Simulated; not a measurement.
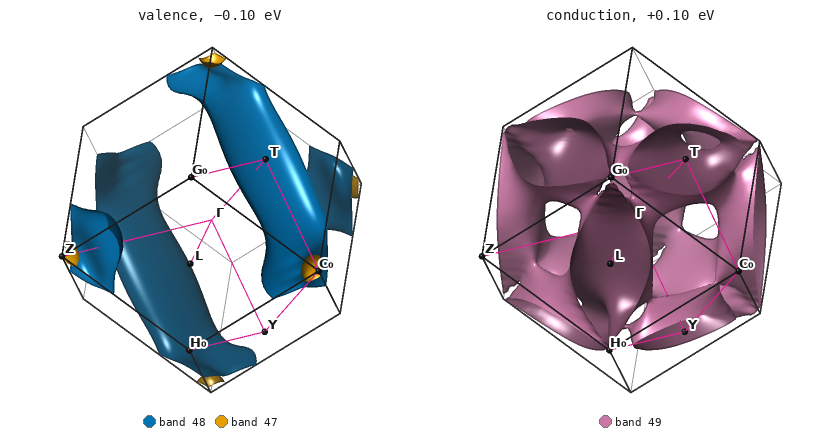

Tl3VSe2S2 in space group Fmm2: constant-energy surfaces at both band edges (energies from each edge).

All numbers here come from an electronic-structure code, DFT PBEsol, scalar-relativistic, plane waves, PAW; levels and slopes on a dense k mesh at the converged density. No spin polarisation. k mesh for the levels: 18×18×18. Cell and positions as given, without relaxation (largest force 0.3 eV/Å). The cell comes from a database of computed structures, not from a measurement.

Masses come from a second pass at points close to the extrema; at the energies drawn a band may no longer be parabolic.

What kind of gap has this crystal, and what size does the calculation give?

The gap is direct, 1.52 eV at this level of theory (semilocal functionals give gaps that are too small, and can reorder valleys that lie close). Another valley lies within 0.05 eV of an edge, so the kind of gap can change with the cell or the functional.

Give the valleys and their effective masses.

Valence band (extrema up to 0.10 eV from the edge): one maximum at T, principal masses 0.37, 1.29 and 3.94 mₑ; one maximum at Z, 0.02 eV below the edge, principal masses 0.58, 2.21 and 3.14 mₑ. Band 48 forms the valence edge; band 47 begins 0.08 eV lower (at Z).
Conduction band (extrema up to 0.10 eV from the edge): one minimum at T, principal masses 1.05, 1.23 and 2.01 mₑ; four equivalent minima at L, principal masses 1.12, 1.21 and 2.80 mₑ; one minimum at Y, 0.04 eV above the edge, principal masses 1.33, 1.34 and 3.08 mₑ. Band 49 forms the conduction edge.

Where one band's surface lies inside another's, the outer one hides all or part of it.

Spin-orbit coupling, left out here, can change the gap, its kind, the place of the band edges and the masses, since the compound holds Tl and Se.

The run (self-consistency and the dense mesh) took 21 min on 2 threads of Arm Neoverse N1, on a shared host, peak memory 4.5 GiB.
